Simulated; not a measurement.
**Mending a single-point calculation on C13O**

System: C13O (slab, 14 atoms in the cell).
Method of run A: DFT, PBE, dispersion d3bj, plane waves, PAW, PAW set soft_1, no spin polarisation.

The structure derives from an entry of the Crystallography Open Database. Some settings of this run were made unusual or wrong on purpose. Text and figures count atoms from 1; the logs count them from 0 in places.

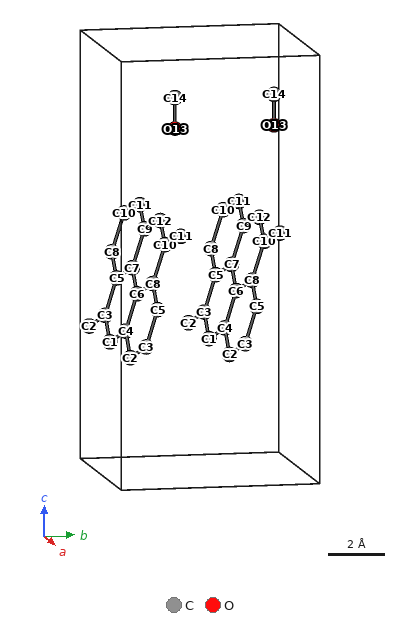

The input geometry (ball-and-stick view of the 1 × 2 repeat of the cell, with the vacuum cut short, seen slightly off an axis; neighbours outside the cell are drawn fainter; atoms are numbered from 1 in the order of the input). An atom can appear more than once, as a periodic image. Near neighbours in the periodic cell (some may lie outside the picture): C has 2 C at 1.38 to 1.42 Å; C has 3 C at 1.38 to 1.49 Å; O has 1 C at 1.15 Å; C has 1 O at 1.15 Å.

**Input, run A**
```yaml
crystal:
  lattice:
    - [4.9292228556, 0.0, 0.0]
    - [0.6166369004, 3.5586578569, 0.0]
    - [0.0, 0.0, 23.5476436662]
  atoms:
    - { symbol: C, position: [0.3564276904, 0.149963295, 0.1698683765] }
    - { symbol: C, position: [0.8564276904, 0.149963295, 0.1698683765] }
    - { symbol: C, position: [0.0989390319, 0.2099625321, 0.1987042506] }
    - { symbol: C, position: [0.5989390319, 0.2099625321, 0.1987042506] }
    - { symbol: C, position: [0.0841110515, 0.3299262085, 0.2563592746] }
    - { symbol: C, position: [0.5841110516, 0.3299262085, 0.2563592746] }
    - { symbol: C, position: [0.3266667349, 0.3895095996, 0.284428685] }
    - { symbol: C, position: [0.8266667349, 0.3895095996, 0.284428685] }
    - { symbol: C, position: [0.3105178057, 0.5194460749, 0.3444814082] }
    - { symbol: C, position: [0.8105178057, 0.5194460749, 0.3444814082] }
    - { symbol: C, position: [0.053219051, 0.5779316571, 0.3693636522] }
    - { symbol: C, position: [0.553219051, 0.5779316571, 0.3693636522] }
    - { symbol: O, position: [0.303219051, 0.8279316571, 0.501011644] }
    - { symbol: C, position: [0.303219051, 0.8279316571, 0.5498488023] }
basis:
  ecutwfc: 30
kpoints:
  mp_grid: { grid: [6, 8, 1] }
hamiltonian:
  xc: pbe
  pseudopotentials: { kind: paw, paw: { folder: soft_1 } }
  dispersion: d3bj
scf:
  occupations: { method: gaussian, width: 0.05 }
  max_iter: 100
output:
  forces: true
  eigenvalues: true
efield:
  axis: 3
  dipole_correction: true
  ramp_width: 0.04
```

Command:
```bash
dft run input.yaml --threads 1 --pin off --max-ram 3072MiB --backend cpu --events-out ev --progress --plain --runs-dir out
```

Hardware: 1 thread of Arm Neoverse V2, 24 GiB of memory available, shared host.

**Output, shortened to warnings, some set-up lines, iterations and results (run A)**
```
Warning: basis.ecutwfc = 30 eV is below the records' recommended 420 eV, and the density's cutoff is lower with it unless basis.ecutrho_ratio is high enough to keep the records' density cutoff: compare with a run at a higher cutoff
WARN: efield: at this solve's end the planar-averaged density reaches 1.29e-3 e/Å³ inside the ramp window [0.7974, 0.9223] (bound 1e-5 e/Å³); the window's nearer edge stands 5.83 Å from this solve's nearest atom along the axis. Its work functions, free energy, forces, stress, dipole, levels and responses can be off, and this figure does not tell by how much. The cell may have no vacuum along …
Basis set: ecut = 30 eV, 163 PW (Γ), exchange–correlation on 18×16×90 points (8 copies of the dense FFT grid, shifted against one another)
Symmetry: 1 space group operations
k-points: 26 of 48 (time reversal used)
[...]
SCF iter   1: F=—  HF=-3334.076652 eV  |F-HF|=—  |Δ(HF+E_count)|=         —  Δρ=2.50e-1  dr2=7.54e2  ethr=3.10e-3  p=-0.014 e·Å  D=-6.09e-3 V/Å  ΔV_dip=0.14 eV  …
SCF iter   2: F=—  HF=-3084.328020 eV  |F-HF|=—  |Δ(HF+E_count)|=    2.50e2  Δρ=4.32e-2  dr2=1.27e2  ethr=3.10e-3  p=0.560 e·Å  D=2.45e-1 V/Å  ΔV_dip=-5.78 eV  …
SCF iter   3: F=—  HF=-3068.916116 eV  |F-HF|=—  |Δ(HF+E_count)|=    1.54e1  Δρ=1.17e-2  dr2=8.01e0  ethr=3.10e-3  p=0.543 e·Å  D=2.38e-1 V/Å  ΔV_dip=-5.60 eV  …
SCF iter   4: F=—  HF=-3068.034677 eV  |F-HF|=—  |Δ(HF+E_count)|=   8.81e-1  Δρ=4.16e-3  dr2=2.71e0  ethr=3.10e-3  p=1.051 e·Å  D=4.61e-1 V/Å  ΔV_dip=-10.85 eV  …
SCF iter   5: F=—  HF=-3067.787472 eV  |F-HF|=—  |Δ(HF+E_count)|=   2.47e-1  Δρ=2.59e-3  dr2=1.69e0  ethr=3.10e-3  p=1.141 e·Å  D=5.00e-1 V/Å  ΔV_dip=-11.77 eV  …
[... 11 lines ...]
SCF iter  17: F=—  HF=-3066.936817 eV  |F-HF|=—  |Δ(HF+E_count)|=   1.57e-5  Δρ=7.18e-5  dr2=3.95e-5  ethr=5.86e-9  p=0.116 e·Å  D=5.07e-2 V/Å  ΔV_dip=-1.19 eV  …
SCF iter  18: F=—  HF=-3066.936807 eV  |F-HF|=—  |Δ(HF+E_count)|=   9.48e-6  Δρ=5.78e-6  dr2=3.59e-7  ethr=5.86e-9  p=0.116 e·Å  D=5.06e-2 V/Å  ΔV_dip=-1.19 eV  …
SCF iter  19: F=—  HF=-3066.936808 eV  |F-HF|=—  |Δ(HF+E_count)|=   7.70e-7  Δρ=2.08e-5  dr2=3.49e-6  ethr=6.19e-10  p=0.116 e·Å  D=5.07e-2 V/Å  ΔV_dip=-1.19 eV  …
SCF iter  20: F=-3066.936807 eV  HF=-3066.936807 eV  |F-HF|=3.45e-9  |Δ(HF+E_count)|=   8.33e-7  Δρ=5.92e-7  dr2=4.93e-9  ethr=1.72e-10  p=0.116 e·Å  D=5.06e-2 V/Å  …
SCF 1 converged in 20 iterations: F = -3066.936807 eV  dr2 = 4.93e-9
SCF converged after 20 iterations
Free energy (F): -3066.936807 eV
Harris-Foulkes:  -3066.936807 eV  (|F-HF|=3.45e-9)
Internal energy: -3066.932643 eV  (E = F + TS)
E sigma→0 (E₀):  -3066.934725 eV
Entropy (-TS):   -0.004164 eV (-0.297 meV/atom)
Fermi energy:    0.697075 eV
Dipole field:    D = 0.050589 V/Å  (p = 0.115480 e·Å, saw-weighted, corrected)
Work function:   Φ+ = 9.7965 eV (in doubt: plateau slope 4.3e-1 eV/Å)   Φ− = 11.2100 eV (in doubt: plateau slope 2.7e-1 eV/Å)
Levels:          The Fermi level and band energies are counted from a zero that moves with the ramp; work functions are not
Vacuum region:   at the solve's end the planar-averaged density reaches 1.29e-3 e/Å³ inside the ramp window [0.7974, 0.9223] (bound 1e-5 e/Å³)
--- Per-component energies (eV) ---
  E_band       = -1016.374632
  E_kinetic    = 851.769346
  E_local      = -26027.515424  (includes V_loc(G=0)·N_el)
  E_nonlocal   = 190.144935
  E_hartree    = 12349.167746
  E_xc         = -581.103519
  E_vxc        = -716.503304  (∫ρ·V_xc dr)
  E_paw        = -1352.754510  (= ΣΔE_a)
  E_vpaw       = -18.274105  (= ΣTr[D̂ρ^β])
  E_aug_tail   = 2.463522  (compensation charges beyond the density's cutoff)
  E_efield     = 0.002921  (sawtooth field / dipole correction)
  E_vefield    = 3.199225  (∫n·V_field dr)
  E_ewald      = 11502.368819
  E_disp       = -1.476480  (pairwise vdW)
  E_smearing   = -0.004164  (= −TS)
  E_closure    = -0.000000  (closes the sum)
  Σ components = -3066.936807   (vs F -3066.936807, Δ=0.00e0)
--- Forces (eV/Å), atoms counted from 1 ---
  atom   1  C      0.02410013   -19.09857823   -57.82611007
  atom   2  C     -0.05255664   -19.11250951   -57.69098788
  atom   3  C     -0.05777282    -3.40317215    -7.89206734
  atom   4  C     -0.11605095    -3.48316423    -7.96658886
  atom   5  C     -0.05316454    -0.11121650     1.57608358
  atom   6  C     -0.08601811    -0.13363837     1.59808368
  atom   7  C      0.06046403     2.60774252     9.38193115
  atom   8  C      0.10614446     2.49543477     9.27534894
  atom   9  C      0.09742274    -1.19780257    -2.01315832
  atom  10  C      0.08077924    -1.43400128    -2.45163004
  atom  11  C      0.52123710    21.86789372    58.25468322
  atom  12  C     -0.57583307    21.79516536    58.52847837
  atom  13  O      0.16127028    -0.86667571  -182.14107774
  atom  14  C     -0.05931693     0.13421113   179.33115837
  max |Σ_I F_I| component: 5.97e-2 eV/Å
```

What went wrong, and how is the input to be mended?

The input was spoiled on purpose: a cutoff far too low (`basis.ecutwfc`). The plane-wave basis is far from complete, so energies, forces and above all the stress are wrong. The program still converged, but the numbers can't be taken as results for the intended system. Notes on the run: the cutoff is below the recommended one; the density in the vacuum is higher than it should be, so vacuum levels may be off.

A run of the same system that converges differs from this input as follows (lines with − go, lines with + come):
```diff
-  ecutwfc: 30
+  ecutwfc: 420
-  max_iter: 100
```

**Output, shortened to warnings, some set-up lines, iterations and results (run B)**
```
Basis set: ecut = 420 eV, 8067 PW (Γ), exchange–correlation on 72×50×320 points (8 copies of the dense FFT grid, shifted against one another)
Symmetry: 1 space group operations
k-points: 26 of 48 (time reversal used)
[...]
SCF iter   1: F=—  HF=-3822.907502 eV  |F-HF|=—  |Δ(HF+E_count)|=         —  Δρ=6.93e-2  dr2=2.06e1  ethr=3.10e-3  p=0.000 e·Å  D=1.41e-7 V/Å  ΔV_dip=-0.00 eV  …
SCF iter   2: F=—  HF=-3818.875364 eV  |F-HF|=—  |Δ(HF+E_count)|=    4.03e0  Δρ=5.63e-2  dr2=1.46e1  ethr=3.10e-3  p=0.222 e·Å  D=9.73e-2 V/Å  ΔV_dip=-2.29 eV  …
SCF iter   3: F=—  HF=-3821.581091 eV  |F-HF|=—  |Δ(HF+E_count)|=    2.71e0  Δρ=7.85e-2  dr2=1.12e2  ethr=3.10e-3  p=-0.278 e·Å  D=-1.22e-1 V/Å  ΔV_dip=2.87 eV  …
SCF iter   4: F=—  HF=-3816.856402 eV  |F-HF|=—  |Δ(HF+E_count)|=    4.72e0  Δρ=2.28e-2  dr2=3.48e0  ethr=3.10e-3  p=0.248 e·Å  D=1.08e-1 V/Å  ΔV_dip=-2.55 eV  …
SCF iter   5: F=—  HF=-3816.492112 eV  |F-HF|=—  |Δ(HF+E_count)|=   3.64e-1  Δρ=7.61e-3  dr2=7.46e-1  ethr=3.10e-3  p=0.234 e·Å  D=1.02e-1 V/Å  ΔV_dip=-2.41 eV  …
[... 9 lines ...]
SCF iter  15: F=—  HF=-3816.405388 eV  |F-HF|=—  |Δ(HF+E_count)|=   2.16e-6  Δρ=2.17e-5  dr2=6.13e-6  ethr=7.22e-8  p=0.030 e·Å  D=1.31e-2 V/Å  ΔV_dip=-0.31 eV  …
SCF iter  16: F=—  HF=-3816.405389 eV  |F-HF|=—  |Δ(HF+E_count)|=   9.50e-7  Δρ=1.19e-5  dr2=1.49e-6  ethr=1.06e-8  p=0.030 e·Å  D=1.32e-2 V/Å  ΔV_dip=-0.31 eV  …
SCF iter  17: F=—  HF=-3816.405389 eV  |F-HF|=—  |Δ(HF+E_count)|=   8.35e-8  Δρ=4.07e-6  dr2=2.23e-7  ethr=2.57e-9  p=0.030 e·Å  D=1.32e-2 V/Å  ΔV_dip=-0.31 eV  …
SCF iter  18: F=-3816.405389 eV  HF=-3816.405389 eV  |F-HF|=4.45e-8  |Δ(HF+E_count)|=   2.25e-8  Δρ=2.86e-6  dr2=5.21e-8  ethr=1.72e-10  p=0.030 e·Å  D=1.32e-2 V/Å  …
SCF 1 converged in 18 iterations: F = -3816.405389 eV  dr2 = 5.21e-8
SCF converged after 18 iterations
Free energy (F): -3816.405389 eV
Harris-Foulkes:  -3816.405389 eV  (|F-HF|=4.45e-8)
Internal energy: -3816.389077 eV  (E = F + TS)
E sigma→0 (E₀):  -3816.397233 eV
Entropy (-TS):   -0.016312 eV (-1.165 meV/atom)
Fermi energy:    -2.695526 eV
Dipole field:    D = 0.013163 V/Å  (p = 0.030048 e·Å, saw-weighted, corrected)
Work function:   Φ+ = 6.5483 eV   Φ− = 6.8583 eV
Levels:          The Fermi level and band energies are counted from a zero that moves with the ramp; work functions are not
--- Per-component energies (eV) ---
  E_band       = -631.780314
  E_kinetic    = 1280.578983
  E_local      = -28355.899160  (includes V_loc(G=0)·N_el)
  E_nonlocal   = 365.982162
  E_hartree    = 13521.313400
  E_xc         = -668.210664
  E_vxc        = -824.049049  (∫ρ·V_xc dr)
  E_paw        = -1461.047294  (= ΣΔE_a)
  E_vpaw       = -141.844212  (= ΣTr[D̂ρ^β])
  E_aug_tail   = 0.000958  (compensation charges beyond the density's cutoff)
  E_efield     = 0.000198  (sawtooth field / dipole correction)
  E_vefield    = 0.831316  (∫n·V_field dr)
  E_ewald      = 11502.368819
  E_disp       = -1.476480  (pairwise vdW)
  E_smearing   = -0.016312  (= −TS)
  E_closure    = 0.000000  (closes the sum)
  Σ components = -3816.405389   (vs F -3816.405389, Δ=0.00e0)
--- Forces (eV/Å), atoms counted from 1 ---
  atom   1  C      0.01110539     0.47877195     1.72594712
  atom   2  C      0.01280048     0.47425313     1.71730385
  atom   3  C     -0.01323814    -0.94523564    -3.18686060
  atom   4  C     -0.00315594    -0.94483353    -3.18811250
  atom   5  C     -0.01992724     0.46873198     1.45371250
  atom   6  C      0.01286136     0.46817281     1.45206474
  atom   7  C      0.00158377     0.00101818     0.02068677
  atom   8  C     -0.00354876    -0.00792868    -0.00586031
  atom   9  C     -0.00134220     0.03976483     0.09464813
  atom  10  C     -0.00269445    -0.01619116    -0.07131163
  atom  11  C     -0.06149884    -0.00602114     0.02500444
  atom  12  C      0.07129311    -0.01675421    -0.00744241
  atom  13  O     -0.00549207     0.00941460     1.50887556
  atom  14  C      0.00125623    -0.00307621    -1.53850327
  max |Σ_I F_I| component: 1.52e-4 eV/Å
```

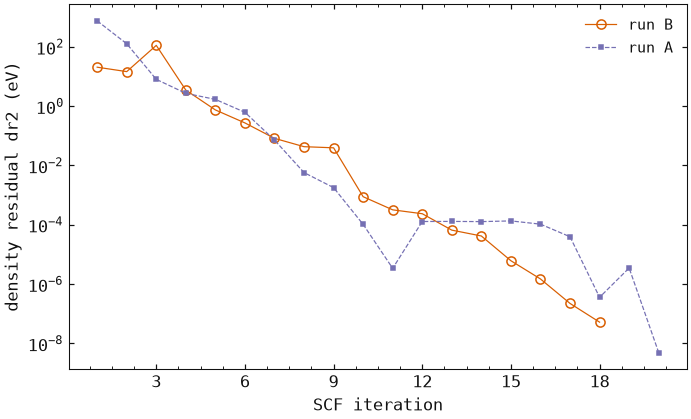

Convergence of the two runs: density residual dr2 against the SCF iteration. Run B takes 18 iterations in all, and run A takes 20.

**The two runs side by side**

| quantity | run A | run B |
| --- | --- | --- |
| outcome | converged | converged |
| free energy per atom (eV) | −219.0669 | −272.6004 |
| energy per atom, smearing taken to zero (eV) | −219.0668 | −272.5998 |
| gap on the mesh (eV) | 0.00 | 0.00 |
| work function (eV) | – | 6.55 |
| largest force (eV/Å) | 182.143 | 3.325 |
| SCF iterations | 20 | 18 |
| irreducible k-points | 26 | 26 |
| plane waves at Γ | 163 | 8067 |
| wall time (shared host) | 4.1 s | 54 s |

The free energy of run B is 53533.5 meV per atom lower, which comes mainly from the change of cutoff or grids; a solver setting shouldn't move a converged energy. The largest force goes from 182.143 to 3.325 eV/Å. More plane waves can only lower the energy of a fixed Hamiltonian, so the higher cutoff gives the lower value. The SCF takes 18 iterations against 20. The plane waves at Γ go from 163 to 8067. On the same kind of shared host run B took about 13 times as long.
